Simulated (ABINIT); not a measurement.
Run report: Si, geometry relaxation (part 1 of 3)

Si (I4/mmm, 4 atoms in the cell), computed with Kohn-Sham DFT of a periodic cell, PBEsol, JTH PAW PBE v2.0, no spin polarisation (ABINIT 10.8.3).

The structure derives from a Materials Project entry.

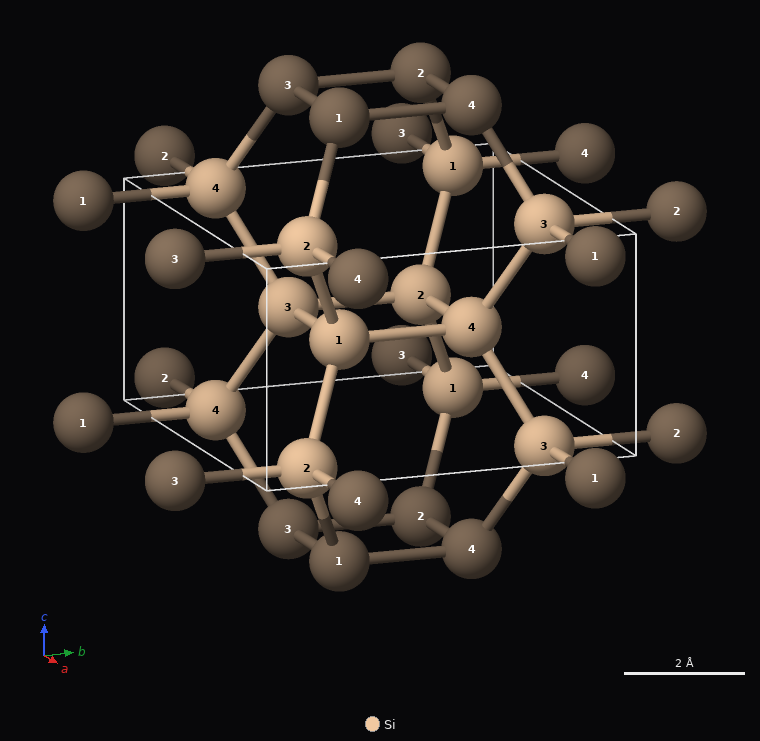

**Figure 1.** The starting structure (ball-and-stick view of the cell 2 times as large as that of the calculation, set on its symmetry axes, seen slightly off an axis; neighbours outside the cell are drawn fainter; atoms are numbered from 1 in the order of the input). An atom can appear more than once, as a periodic image.

Input:
```
# Pseudopotentials
pp_dirpath "./"
pseudos "Si.GGA_PBE-JTH.xml"

# Structure
acell 3*1.0 Angstrom
rprim
    -3.3254442900     3.3254442900     1.9223856600
     3.3254442900    -3.3254442900     1.9223856600
     3.3254442900     3.3254442900    -1.9223856600
ntypat 1
znucl 14
natom 4
typat 1 1 1 1
xred
     0.8211989400     0.1788010600     0.0000000000
     0.1788010600     0.8211989400     0.0000000000
     0.8211989400     0.8211989400     0.6423978800
     0.1788010600     0.1788010600     0.3576021200
chkprim 0
chksymtnons 0
tolsym 1.0e-6

# Plane-wave basis
ecut 15.0
pawecutdg 30.0
pawxcdev 0

# k points
kptopt 1
ngkpt 8 8 8
nshiftk 1
shiftk 0.0 0.0 0.0

# Exchange and correlation
ixc -116133

# Bands and occupations
nband 12
occopt 3
tsmear 0.00183747

# SCF cycle
nstep 100
tolvrs 1.0e-9

# Output
iomode 3
prtwf 0
prtden 0
prteig 0
prtebands 0

# Relaxation
ionmov 22
ntime 60
tolmxf 0.0002
optcell 2
dilatmx 1.08
ecutsm 0.5
```

Machine: 1 thread of Arm Neoverse V2, 24 GiB of memory available, shared host.

Launched with:
```bash
abinit run.abi > log 2>&1
```

Output:
```
.Version 10.8.3 of ABINIT
 Symmetries : space group I4/m m m (#139); Bravais tI (body-center tetrag.)
================================================================================
 Values of the parameters that define the memory need of the present run
     intxc =       0    ionmov =      22      iscf =      17    lmnmax =       8
     lnmax =       4     mgfft =      40  mpssoang =       2    mqgrid =    3001
     natom =       4  nloc_mem =       2    nspden =       1   nspinor =       1
    nsppol =       1      nsym =      16    n1xccc =       1    ntypat =       1
    occopt =       3   xclevel =       2
       mpw =        2036          nfft =       64000          nkpt =          59
 PAW method is used; the additional fine FFT grid is defined by:
   mgfftf=        54    nfftf =    157464
================================================================================
================================================================================

--------------------------------------------------------------------------------
------------- Echo of variables that govern the present computation ------------
--------------------------------------------------------------------------------
 -outvars: echo values of preprocessed input variables --------
            acell      1.8897261259E+00  1.8897261259E+00  1.8897261259E+00 Bohr
              amu      2.80855000E+01
          chkprim           0
      chksymtnons           0
          dilatmx      1.08000000E+00
             ecut      1.50000000E+01 Hartree
           ecutsm      5.00000000E-01 Hartree
           ionmov          22
                       outvar_i_n : Printing only first  50 k-points.
              ixc     -116133
                       outvar_i_n : Printing only first  50 k-points.
         kptrlatt        8    0    0      0    8    0      0    0    8
          kptrlen      5.81245185E+01
            natom           4
            nband          12
            ngfft          40      40      40
          ngfftdg          54      54      54
             nkpt          59
            nstep         100
             nsym          16
            ntime          60
           ntypat           1
                       prtocc : prtvol=0, do not print more k-points.
           occopt           3
          optcell           2
        pawecutdg      3.00000000E+01 Hartree
         pawxcdev           0
           prtden           0
        prtebands           0
           prteig           0
            prtwf           0
            rprim     -3.3254442900E+00  3.3254442900E+00  1.9223856600E+00
                       3.3254442900E+00 -3.3254442900E+00  1.9223856600E+00
                       3.3254442900E+00  3.3254442900E+00 -1.9223856600E+00
          spgroup         139
           tolmxf      2.00000000E-04
           tolsym      1.00000000E-06
           tolvrs      1.00000000E-09
           tsmear      1.83747000E-03 Hartree
            typat      1  1  1  1
           useylm           1
                       outvars : Printing only first  50 k-points.
           xangst     -2.1362583620E+00  2.1362583620E+00  1.9223856600E+00
                       2.1362583620E+00 -2.1362583620E+00  1.9223856600E+00
                       2.1362583620E+00  2.1362583620E+00  1.9223856600E+00
                       1.1891859280E+00  1.1891859280E+00 -3.0207193571E-17
            xcart     -4.0369432383E+00  4.0369432383E+00  3.6327824058E+00
                       4.0369432383E+00 -4.0369432383E+00  3.6327824058E+00
                       4.0369432383E+00  4.0369432383E+00  3.6327824058E+00
                       2.2472357168E+00  2.2472357168E+00 -5.7083322881E-17
             xred      8.2119894000E-01  1.7880106000E-01  3.4564098129E-17
                       1.7880106000E-01  8.2119894000E-01 -6.7868644241E-18
                       8.2119894000E-01  8.2119894000E-01  6.4239788000E-01
                       1.7880106000E-01  1.7880106000E-01  3.5760212000E-01
            znucl       14.00000

================================================================================

 chkinp: Checking input parameters for consistency.

================================================================================
== DATASET  1 ==================================================================

--- !DatasetInfo
iteration_state: {dtset: 1, }
dimensions: {natom: 4, nkpt: 59, mband: 12, nsppol: 1, nspinor: 1, nspden: 1, mpw: 2036, }
cutoff_energies: {ecut:  15.0, pawecutdg:  30.0, }
electrons: {nelect:   1.60000000E+01, charge:   0.00000000E+00, occopt:   3.00000000E+00, tsmear:   1.83747000E-03, }
meta: {optdriver: 0, ionmov: 22, optcell: 2, iscf: 17, paral_kgb: 0, }
...

 Real(R)+Recip(G) space primitive vectors, cartesian coordinates (Bohr,Bohr^-1):
 R(1)= -6.2841790  6.2841790  3.6327824  G(1)=  0.0000000  0.0795649  0.1376355
 R(2)=  6.2841790 -6.2841790  3.6327824  G(2)=  0.0795649  0.0000000  0.1376355
 R(3)=  6.2841790  6.2841790 -3.6327824  G(3)=  0.0795649  0.0795649  0.0000000
 Unit cell volume ucvol=  5.7384746E+02 bohr^3
 Angles (23,13,12)=  9.82312295E+01  9.82312295E+01  1.35533751E+02 degrees

 Coarse grid specifications (used for wave-functions):

 getcut: wavevector=  0.0000  0.0000  0.0000  ngfft=  40  40  40
         ecut(hartree)=     17.496   => boxcut(ratio)=   2.21306

 getcut : COMMENT -
  Note that boxcut > 2.2 ; recall that boxcut=Gcut(box)/Gcut(sphere) = 2
  is sufficient for exact treatment of convolution.
  Such a large boxcut is a waste : you could raise ecut
  e.g. ecut=   21.422164 Hartrees makes boxcut=2

 Fine grid specifications (used for densities):

 getcut: wavevector=  0.0000  0.0000  0.0000  ngfft=  54  54  54
         ecut(hartree)=     34.992   => boxcut(ratio)=   2.11238

--- Pseudopotential description ------------------------------------------------
- pspini: atom type   1  psp file is ./Si.GGA_PBE-JTH.xml
 Pseudopotential format is: paw10
 basis_size (lnmax)=  4 (lmn_size=  8), orbitals=   0   0   1   1
 Spheres core radius: rc_sph= 1.90944987
 Shapefunction is BESSEL type: shapef(r,l)=aa(1,l)*jl(q(1,l)*r)+aa(2,l)*jl(q(2,l)*r)
 Radius for shape functions =  1.60149249
 Compensation charge density is not taken into account in XC energy/potential

   3.02865868E+02                                ecore*ucvol(ha*bohr**3)
--------------------------------------------------------------------------------

================================================================================

=== [ionmov=22] Limited-memory Broyden-Fletcher-Goldfarb-Shanno method
================================================================================

--- Iteration: ( 1/60) Internal Cycle: (1/1)
--------------------------------------------------------------------------------

---SELF-CONSISTENT-FIELD CONVERGENCE--------------------------------------------

--- !BeginCycle
iteration_state: {dtset: 1, itime: 1, icycle: 1, }
solver: {iscf: 17, nstep: 100, nline: 4, wfoptalg: 10, }
tolerances: {tolvrs: 1.00E-09, }
...

     iter   Etot(hartree)      deltaE(h)  residm     nres2
 ETOT  1  -15.903869327558    -1.590E+01 2.015E-02 6.699E+00
 ETOT  2  -15.909907862051    -6.039E-03 5.876E-03 1.076E+00
 ETOT  3  -15.906923146010     2.985E-03 1.931E-03 2.440E-02
 ETOT  4  -15.907119791460    -1.966E-04 6.282E-04 8.042E-03
 ETOT  5  -15.907205958785    -8.617E-05 5.243E-04 2.952E-04
 ETOT  6  -15.907217111005    -1.115E-05 1.793E-04 5.928E-05
 ETOT  7  -15.907219788995    -2.678E-06 1.729E-04 7.822E-06
 ETOT  8  -15.907220347641    -5.586E-07 1.397E-04 9.431E-07
 ETOT  9  -15.907220530650    -1.830E-07 8.315E-05 1.243E-07
 ETOT 10  -15.907220585643    -5.499E-08 5.523E-05 2.600E-08
 ETOT 11  -15.907220603842    -1.820E-08 2.640E-05 8.370E-09
 ETOT 12  -15.907220610299    -6.457E-09 1.653E-05 8.876E-10

 At SCF step   12       nres2   =  8.88E-10 < tolvrs=  1.00E-09 =>converged.

 Cartesian components of stress tensor (hartree/bohr^3)
  sigma(1 1)=  1.00051772E-05  sigma(3 2)=  0.00000000E+00
  sigma(2 2)=  1.00051772E-05  sigma(3 1)=  0.00000000E+00
  sigma(3 3)=  1.35436040E-05  sigma(2 1)=  0.00000000E+00

--- !ResultsGS
iteration_state: {dtset: 1, itime: 1, icycle: 1, }
comment   : Summary of ground state results
lattice_vectors:
- [ -6.2841790,   6.2841790,   3.6327824, ]
- [  6.2841790,  -6.2841790,   3.6327824, ]
- [  6.2841790,   6.2841790,  -3.6327824, ]
lattice_lengths: [   9.60099,    9.60099,    9.60099, ]
lattice_angles: [ 98.231,  98.231, 135.534, ] # degrees, (23, 13, 12)
lattice_volume:   5.7384746E+02
convergence: {deltae: -6.457E-09, res2:  8.876E-10, residm:  1.653E-05, diffor: null, }
etotal    :  -1.59072206E+01
entropy   :   0.00000000E+00
fermie    :   1.83346102E-01
cartesian_stress_tensor: # hartree/bohr^3
- [  1.00051772E-05,   0.00000000E+00,   0.00000000E+00, ]
- [  0.00000000E+00,   1.00051772E-05,   0.00000000E+00, ]
- [  0.00000000E+00,   0.00000000E+00,   1.35436040E-05, ]
pressure_GPa:  -3.2906E-01
xred      :
- [  8.2120E-01,   1.7880E-01,   3.4564E-17, Si]
- [  1.7880E-01,   8.2120E-01,  -6.7869E-18, Si]
- [  8.2120E-01,   8.2120E-01,   6.4240E-01, Si]
- [  1.7880E-01,   1.7880E-01,   3.5760E-01, Si]
cartesian_forces: # hartree/bohr
- [ -1.89350097E-04,   1.89350097E-04,   1.22684510E-19, ]
- [  1.89350097E-04,  -1.89350097E-04,  -9.51155555E-20, ]
- [  1.89350097E-04,   1.89350097E-04,  -3.20004577E-21, ]
- [ -1.89350097E-04,  -1.89350097E-04,  -2.43689087E-20, ]
force_length_stats: {min:   2.67781476E-04, max:   2.67781476E-04, mean:   2.67781476E-04, }
...

 Integrated electronic density in atomic spheres:
 ------------------------------------------------
 Atom  Sphere_radius  Integrated_density
    1        1.90945          1.53548976
    2        1.90945          1.53548976
    3        1.90945          1.53548976
    4        1.90945          1.53548976

---OUTPUT-----------------------------------------------------------------------

 Cartesian coordinates (xcart) [bohr]
 -4.03694323827364E+00  4.03694323827364E+00  3.63278240577247E+00
  4.03694323827364E+00 -4.03694323827364E+00  3.63278240577247E+00
  4.03694323827364E+00  4.03694323827363E+00  3.63278240577247E+00
  2.24723571679022E+00  2.24723571679022E+00 -5.70833228811384E-17
 Reduced coordinates (xred)
  8.21198940000000E-01  1.78801060000000E-01  3.45640981286893E-17
  1.78801060000000E-01  8.21198940000000E-01 -6.78686442408233E-18
  8.21198940000000E-01  8.21198940000000E-01  6.42397880000000E-01
  1.78801060000000E-01  1.78801060000000E-01  3.57602120000000E-01
 Cartesian forces (fcart) [Ha/bohr]; max,rms= 1.89350E-04 1.54604E-04 (free atoms)
 -1.89350097253618E-04  1.89350097253618E-04  1.22684510040018E-19
  1.89350097253618E-04 -1.89350097253618E-04 -9.51155555307100E-20
  1.89350097253618E-04  1.89350097253618E-04 -3.20004576618764E-21
 -1.89350097253618E-04 -1.89350097253618E-04 -2.43689087431206E-20
 Gradient of E wrt nuclear positions in reduced coordinates (gred)
 -2.37981979260096E-03  2.37981979260096E-03  5.62531569438534E-20
  2.37981979260096E-03 -2.37981979260096E-03 -1.26434155941095E-19
  9.36554374803082E-21  1.38845961661155E-20 -2.37981979260096E-03
  1.37293891751829E-19  3.97599941079382E-20  2.37981979260096E-03
 Scale of Primitive Cell (acell) [bohr]
  1.88972612590778E+00  1.88972612590778E+00  1.88972612590778E+00
 Real space primitive translations (rprimd) [bohr]
 -6.28417895506386E+00  6.28417895506386E+00  3.63278240577247E+00
  6.28417895506386E+00 -6.28417895506386E+00  3.63278240577247E+00
  6.28417895506386E+00  6.28417895506386E+00 -3.63278240577247E+00
 Unitary Cell Volume (ucvol) [Bohr^3]=  5.73847461511842E+02
 Angles (23,13,12)= [degrees]
  9.82312294930638E+01  9.82312294930638E+01  1.35533750827602E+02
 Lengths [Bohr]
  9.60098527684659E+00  9.60098527684659E+00  9.60098527684659E+00
 Stress tensor in cartesian coordinates (strten) [Ha/bohr^3]
  1.00051772196641E-05  0.00000000000000E+00  0.00000000000000E+00
  0.00000000000000E+00  1.00051772196643E-05  0.00000000000000E+00
  0.00000000000000E+00  0.00000000000000E+00  1.35436040265091E-05
 Total energy (etotal) [Ha]= -1.59072206102990E+01

--- Iteration: ( 2/60) Internal Cycle: (1/1)
```

Timing: the PBEsol cell relaxation behind this (4 atoms in its input) took 3.8 min of wall time on one thread of Arm Neoverse V2. The machine was shared, so the time is rough.
